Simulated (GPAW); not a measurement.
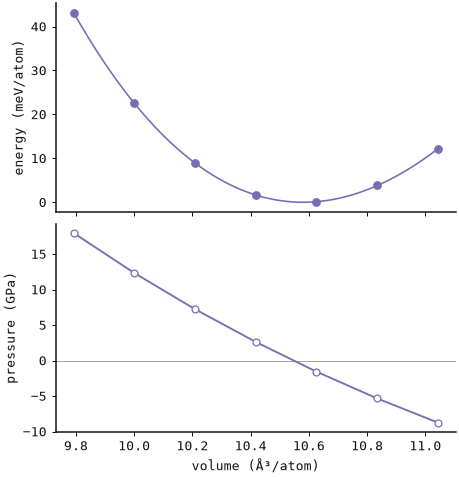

The figure shows the energy and pressure against volume for AlN, space group F-43m (No. 216).

The given structure:
```
CELL_PARAMETERS angstrom
0.00000 2.18399 2.18399
2.18399 0.00000 2.18399
2.18399 2.18399 0.00000
ATOMIC_POSITIONS crystal
Al 0.00000 0.00000 0.00000
N 0.75000 0.75000 0.75000
```

How it was computed, with GPAW 26.7.0: PAW DFT in plane waves, on a grid or in atomic orbitals, no spin polarisation; energies at scaled volumes of the given cell, shape and fractions fixed, counted from the fit's minimum, third-order Birch-Murnaghan fit. Level: BLYP with D3.

```
         setting                                                value
          k mesh                                             10×10×10
     occupations                                          Fermi–Dirac
  smearing width                                              0.05 eV
      potentials  PAW data sets made by gpaw setup for the functional
     wave cutoff                                               800 eV
program settings                                             basis pw
```

Question: How stiff is the solid, and where is its volume at rest?

Answer: A third-order Birch–Murnaghan fit gives V0 = 10.58 Å³/atom, B0 = 207 GPa and B′ = 4.1.

Question: How does the pressure vary with volume?

Answer: It falls from 17.95 GPa at volume 9.79 Å³/atom to −8.73 GPa at 11.04 Å³/atom, and changes sign near 10.55 Å³/atom.

The computed values:

```csv
volume (Å³/atom),energy (meV/atom),pressure (GPa)
9.79,43.06,17.95
10.00,22.62,12.32
10.21,8.84,7.23
10.42,1.59,2.62
10.63,0.16,-1.56
10.83,3.84,-5.33
11.04,12.11,-8.73
```

Run time: the BLYP+D3 equation of state behind this (2 atoms in its input) needed 59 s of wall time on one thread of Arm Neoverse V2. The host was shared, so the time is rough.
